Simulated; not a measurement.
# B on the Ge site in Ge₃N₄: how the atoms around it move

B on the Ge site in Ge₃N₄, a crystal with space group P6₃/m: charge state −1, in a supercell of 56 atoms. The atoms were relaxed with PBEsol.

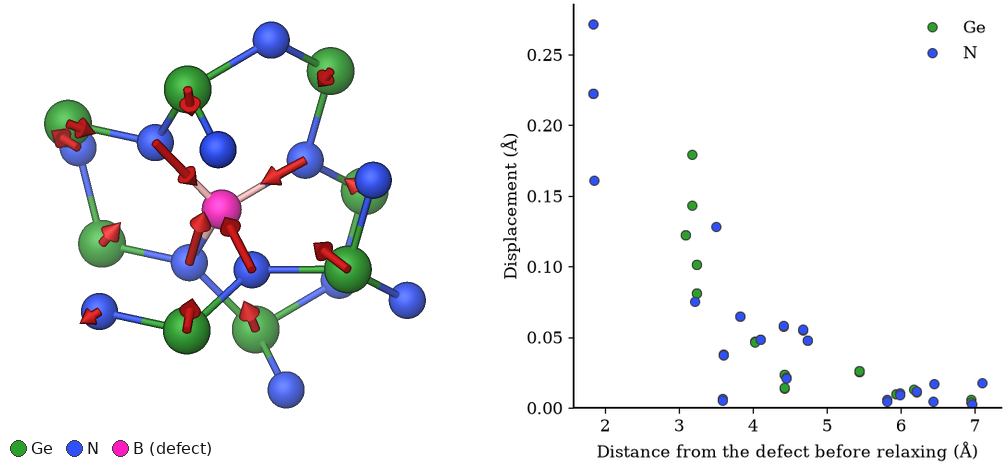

Left: the surroundings of the defect before relaxing, with arrows 6 times as long as the displacements. Right: how far each other atom moves.

The nearest neighbours of the B atom are four N. Their distance from it shrinks from 1.84 to 1.62 Å on average. The largest displacement of another atom is 0.27 Å; beyond 4.0 Å, half the shortest distance between a defect and its periodic image, no atom moves by more than 0.06 Å.

Run time: 59 s on 4 threads of Arm Neoverse V1, shared host (relaxation of atoms, PBEsol, Ge23BN32, 56 atoms, charge -1, k-mesh 1×1×1, cutoff 420 eV).
